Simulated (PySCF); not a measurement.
# AlSe: basis, grid and Hamiltonian

The method stays; parts of the set-up, such as the basis or the Hamiltonian, are changed.

Program: PySCF 2.14.0. Level of theory: method and basis as typed in the scripts. These are calculated values, not measurements.

6 further runs of the same task are left out: 6 that didn't finish.

## Step 1: The starting structure

AlSe: 2 atoms, charge 0, spin multiplicity 2.

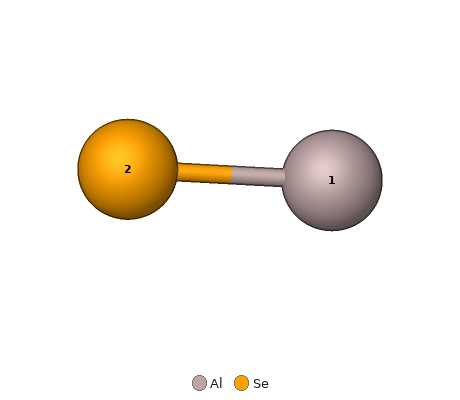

The starting geometry (aluminium light grey, selenium orange); atoms are numbered from 1 in the order of the file.

## Step 2: Base script

File input.py:

```python
from pyscf import gto, dft

mol = gto.M(
    atom='Al 0 0 0; Se 0 0 2.195',
    basis='crenbl',
    ecp={'Al': 'crenbl', 'Se': 'crenbl'},
    charge=0,
    spin=1,
    symmetry=True,
    verbose=4,
)
mf = dft.ROKS(mol, xc='wb97')
mf.kernel()
mf.dip_moment()
print('orbital energies (hartree):', mf.mo_energy[..., max(0, mol.nelec[1]-3):mol.nelec[0]+3].round(4))
```

On the command line:

```bash
$ python input.py
```

Its log is not repeated here.

It gives: E(SCF) = -136.549673 Eh, 11 cycles, μ = 4.12 D.

The bond length is a typed value, not an optimised one.

## Step 3: Ano-rcc-vdzp (core potential off, X2C on)

Variant 1 changes basis set: crenbl → ano-rcc-vdzp; core potential: on → off; spin-free X2C: off → on. The core potential changes with it: totals don't compare.

Edit input.py of step 2 so:

```diff
@@ -4,4 +4,3 @@
     atom='Al 0 0 0; Se 0 0 2.195',
-    basis='crenbl',
-    ecp={'Al': 'crenbl', 'Se': 'crenbl'},
+    basis='ano-rcc-vdzp',
     charge=0,
@@ -12,2 +11,3 @@
 mf = dft.ROKS(mol, xc='wb97')
+mf = mf.sfx2c1e()
 mf.kernel()
```

On the command line:

```bash
$ python input.py
```

The program printed:

```text
PySCF version 2.14.0

[INPUT] verbose = 4
[INPUT] num. atoms = 2
[INPUT] num. electrons = 47
[INPUT] charge = 0
[INPUT] spin (= nelec alpha-beta = 2S) = 1
[INPUT] symmetry True subgroup None
[INPUT] Mole.unit = angstrom
[INPUT] Symbol           X                Y                Z      unit          X                Y                Z       unit  Magmom
[INPUT]  1 Al     0.000000000000   0.000000000000   0.000000000000 AA    0.000000000000   0.000000000000   0.000000000000 Bohr   0.0
[INPUT]  2 Se     0.000000000000   0.000000000000   2.195000000000 AA    0.000000000000   0.000000000000   4.147948843420 Bohr   0.0

nuclear repulsion = 106.558691219426
point group symmetry = Coov
symmetry origin: [0.         0.         3.00064384]
symmetry axis x: [1. 0. 0.]
symmetry axis y: [0. 1. 0.]
symmetry axis z: [0. 0. 1.]
num. orbitals of irrep A1 = 19
num. orbitals of irrep E1x = 10
num. orbitals of irrep E1y = 10
num. orbitals of irrep E2x = 3
num. orbitals of irrep E2y = 3
number of shells = 6
number of NR pGTOs = 204
number of NR cGTOs = 45
basis = ano-rcc-vdzp
ecp = {}

******** <class 'pyscf.x2c.sfx2c1e.sfX2C1eSymAdaptedROKS'> ********
method = sfX2C1eSymAdaptedROKS
initial guess = minao
damping factor = 0
level_shift factor = 0
DIIS = <class 'pyscf.scf.diis.CDIIS'>
diis_start_cycle = 1
diis_space = 8
diis_damp = 0
SCF conv_tol = 1e-09
SCF conv_tol_grad = None
SCF max_cycles = 50
direct_scf = True
direct_scf_tol = 1e-13
num. doubly occ = 23  num. singly occ = 1
XC library pyscf.dft.libxc version 7.0.0
    S. Lehtola, C. Steigemann, M. J.T. Oliveira, and M. A.L. Marques.,  SoftwareX 7, 1–5 (2018)
XC functionals = wb97
    J.-D. Chai and M. Head-Gordon.,  J. Chem. Phys. 128, 084106 (2008)
radial grids:
    Treutler-Ahlrichs [JCP 102, 346 (1995); DOI:10.1063/1.469408] (M4) radial grids

becke partition: Becke, JCP 88, 2547 (1988); DOI:10.1063/1.454033
pruning grids: <function nwchem_prune>
grids dens level: 3
symmetrized grids: True
atomic radii adjust function: <function treutler_atomic_radii_adjust>
small_rho_cutoff = 0

******** <class 'pyscf.x2c.sfx2c1e.SpinFreeX2CHelper'> ********
approx = 1e
xuncontract = 1
Freeze 0 electrons in irreps []
    47 free electrons in irreps A1 E1x E1y E2x E2y
Set gradient conv threshold to 3.16228e-05
tot grids = 39608
init E= -2672.95732324788
HOMO (A1) = -0.212562625305599  LUMO (E1y) = 0.00679437403657435
cycle= 1 E= -2672.87434901608  delta_E= 0.083  |g|= 0.32  |ddm|= 1.34
HOMO (A1) = -0.21796828404293  LUMO (E1y) = -0.0231612573871762
cycle= 2 E= -2672.85059155453  delta_E= 0.0238  |g|= 0.443  |ddm|= 1.12
HOMO (A1) = -0.228027521285292  LUMO (E1y) = 0.00935459837440078
cycle= 3 E= -2672.9452915588  delta_E= -0.0947  |g|= 0.0244  |ddm|= 0.493
HOMO (A1) = -0.219132838634419  LUMO (E1y) = 0.0197553319580419
cycle= 4 E= -2672.94599192144  delta_E= -0.0007  |g|= 0.00924  |ddm|= 0.0555
HOMO (A1) = -0.218966563397427  LUMO (E1y) = 0.0204026835660291
cycle= 5 E= -2672.94623365279  delta_E= -0.000242  |g|= 0.0062  |ddm|= 0.0397
HOMO (A1) = -0.219871707223985  LUMO (E1y) = 0.0195915501419706
cycle= 6 E= -2672.94634993158  delta_E= -0.000116  |g|= 0.00194  |ddm|= 0.0353
HOMO (A1) = -0.220659118425255  LUMO (E1y) = 0.0189775413816644
cycle= 7 E= -2672.94636703157  delta_E= -1.71e-05  |g|= 0.000379  |ddm|= 0.0168
HOMO (A1) = -0.22072732729646  LUMO (E1y) = 0.0189862099517926
cycle= 8 E= -2672.94636750867  delta_E= -4.77e-07  |g|= 9.52e-05  |ddm|= 0.0029
HOMO (A1) = -0.220723415591854  LUMO (E1y) = 0.0190000063197386
cycle= 9 E= -2672.94636752058  delta_E= -1.19e-08  |g|= 3.13e-05  |ddm|= 0.00033
HOMO (A1) = -0.220718631057454  LUMO (E1y) = 0.0190045993839281
cycle= 10 E= -2672.94636752188  delta_E= -1.3e-09  |g|= 9.22e-06  |ddm|= 0.000107
HOMO (A1) = -0.220720769217322  LUMO (E1y) = 0.0190030508007162
cycle= 11 E= -2672.946367522  delta_E= -1.19e-10  |g|= 4.75e-06  |ddm|= 3.57e-05
HOMO (A1) = -0.220720629871302  LUMO (E1y) = 0.0190031833908846
Extra cycle  E= -2672.946367522  delta_E= -9.09e-13  |g|= 4.44e-06  |ddm|= 4.4e-06
converged SCF energy = -2672.946367522
Dipole moment(X, Y, Z, Debye): -0.00000, -0.00000, -3.54140
orbital energies (hartree): [-0.4566 -0.3359 -0.3359 -0.2207  0.019   0.019   0.1338]
```

Wall time 30 s (1 thread, shared host).

This run: E(SCF) = -2672.946368 Eh, 11 cycles, μ = 3.54 D.

## Step 4: Cartesian functions on

Variant 2 changes Cartesian functions: off → on.

Edit input.py of step 2 so:

```diff
@@ -9,2 +9,3 @@
     symmetry=True,
+    cart=True,
     verbose=4,
```

On the command line:

```bash
$ python input.py
```

The program printed:

```text
WARN: This version does not support symmetry Coov for cartesian GTO basis. Its subgroup C2v is used

PySCF version 2.14.0

[INPUT] verbose = 4
[INPUT] num. atoms = 2
[INPUT] num. electrons = 19
[INPUT] charge = 0
[INPUT] spin (= nelec alpha-beta = 2S) = 1
[INPUT] symmetry True subgroup None
[INPUT] Mole.unit = angstrom
[INPUT] Cartesian GTO integrals (6d 10f)
[INPUT] Symbol           X                Y                Z      unit          X                Y                Z       unit  Magmom
[INPUT]  1 Al     0.000000000000   0.000000000000   0.000000000000 AA    0.000000000000   0.000000000000   0.000000000000 Bohr   0.0
[INPUT]  2 Se     0.000000000000   0.000000000000   2.195000000000 AA    0.000000000000   0.000000000000   4.147948843420 Bohr   0.0

nuclear repulsion = 11.5719845668155
point group symmetry = Coov, use subgroup C2v
symmetry origin: [0.         0.         3.00064384]
symmetry axis x: [1. 0. 0.]
symmetry axis y: [0. 1. 0.]
symmetry axis z: [0. 0. 1.]
num. orbitals of irrep A1 = 26
num. orbitals of irrep A2 = 4
num. orbitals of irrep B1 = 11
num. orbitals of irrep B2 = 11
number of shells = 18
number of NR pGTOs = 52
number of NR cGTOs = 52
basis = crenbl
ecp = {'Al': 'crenbl', 'Se': 'crenbl'}

******** <class 'pyscf.dft.rks_symm.SymAdaptedROKS'> ********
method = SymAdaptedROKS
initial guess = minao
damping factor = 0
level_shift factor = 0
DIIS = <class 'pyscf.scf.diis.CDIIS'>
diis_start_cycle = 1
diis_space = 8
diis_damp = 0
SCF conv_tol = 1e-09
SCF conv_tol_grad = None
SCF max_cycles = 50
direct_scf = True
direct_scf_tol = 1e-13
num. doubly occ = 9  num. singly occ = 1
XC library pyscf.dft.libxc version 7.0.0
    S. Lehtola, C. Steigemann, M. J.T. Oliveira, and M. A.L. Marques.,  SoftwareX 7, 1–5 (2018)
XC functionals = wb97
    J.-D. Chai and M. Head-Gordon.,  J. Chem. Phys. 128, 084106 (2008)
radial grids:
    Treutler-Ahlrichs [JCP 102, 346 (1995); DOI:10.1063/1.469408] (M4) radial grids

becke partition: Becke, JCP 88, 2547 (1988); DOI:10.1063/1.454033
pruning grids: <function nwchem_prune>
grids dens level: 3
symmetrized grids: True
atomic radii adjust function: <function treutler_atomic_radii_adjust>
small_rho_cutoff = 0
Freeze 0 electrons in irreps []
    19 free electrons in irreps A1 A2 B1 B2
Set gradient conv threshold to 3.16228e-05
tot grids = 39608
init E= -127.113553443807
HOMO (A1) = -0.23110162416401  LUMO (B1) = -0.0233776384748037
cycle= 1 E= -136.45747095626  delta_E= -9.34  |g|= 0.479  |ddm|= 1.38
HOMO (A1) = -0.21800702805536  LUMO (B1) = -0.0166161235156643
cycle= 2 E= -136.414422589206  delta_E= 0.043  |g|= 0.544  |ddm|= 1.05
HOMO (A1) = -0.224698609075799  LUMO (B2) = 0.00605443746971845
cycle= 3 E= -136.549512896284  delta_E= -0.135  |g|= 0.0529  |ddm|=  0.6
HOMO (A1) = -0.217342402942192  LUMO (B2) = 0.008879801454726
cycle= 4 E= -136.55110101702  delta_E= -0.00159  |g|= 0.0122  |ddm|= 0.0828
HOMO (A1) = -0.216161166404073  LUMO (B2) = 0.00985932483809338
cycle= 5 E= -136.55122374173  delta_E= -0.000123  |g|= 0.00544  |ddm|= 0.0211
HOMO (A1) = -0.21603769772279  LUMO (B1) = 0.00991105877202747
cycle= 6 E= -136.551304910078  delta_E= -8.12e-05  |g|= 0.00247  |ddm|= 0.0242
HOMO (A1) = -0.216344360727747  LUMO (B2) = 0.00981928553590228
cycle= 7 E= -136.551333121737  delta_E= -2.82e-05  |g|= 0.000727  |ddm|= 0.0187
HOMO (A1) = -0.216409925373873  LUMO (B1) = 0.00980876465213587
cycle= 8 E= -136.551335410412  delta_E= -2.29e-06  |g|= 0.000239  |ddm|= 0.00554
HOMO (A1) = -0.216428334991356  LUMO (B1) = 0.00981510083291193
cycle= 9 E= -136.551335555805  delta_E= -1.45e-07  |g|= 4.82e-05  |ddm|= 0.00115
HOMO (A1) = -0.216436317661374  LUMO (B2) = 0.00980933222064007
cycle= 10 E= -136.551335561465  delta_E= -5.66e-09  |g|= 8.12e-06  |ddm|= 0.000262
HOMO (A1) = -0.216437063417342  LUMO (B1) = 0.00980867288467824
cycle= 11 E= -136.551335561515  delta_E= -4.96e-11  |g|= 8.89e-07  |ddm|= 2.81e-05
HOMO (A1) = -0.216437197499901  LUMO (B2) = 0.00980855108062739
Extra cycle  E= -136.551335561516  delta_E= -1.25e-12  |g|= 3.6e-07  |ddm|= 2.61e-06
converged SCF energy = -136.551335561516
Dipole moment(X, Y, Z, Debye):  0.00000,  0.00000, -4.11287
orbital energies (hartree): [-0.4604 -0.3351 -0.3351 -0.2164  0.0098  0.0098  0.0971]
```

Wall time 3 s (1 thread, shared host).

Outcome: E(SCF) = -136.551336 Eh (-0.0452 eV from the base), 11 cycles, μ = 4.11 D.

## Step 5: Comparison

| run | E(SCF) (hartree) | from base (eV) | cycles | SCF dipole (D) | functions |
| --- | --- | --- | --- | --- | --- |
| base | -136.549673 | 0 | 11 | 4.12 | 48 |
| ano-rcc-vdzp (core potential off, X2C on) | -2672.946368 | not comparable | 11 | 3.54 | 45 |
| Cartesian functions on | -136.551336 | -0.0452 | 11 | 4.11 | 52 |

Wall time on 1 thread, shared host, start-up included: base 2.9 s; ano-rcc-vdzp (core potential off, X2C on) 30 s; Cartesian functions on 3 s.

The dearest run is “ano-rcc-vdzp (core potential off, X2C on)”, at 30 s against 2.9 s.
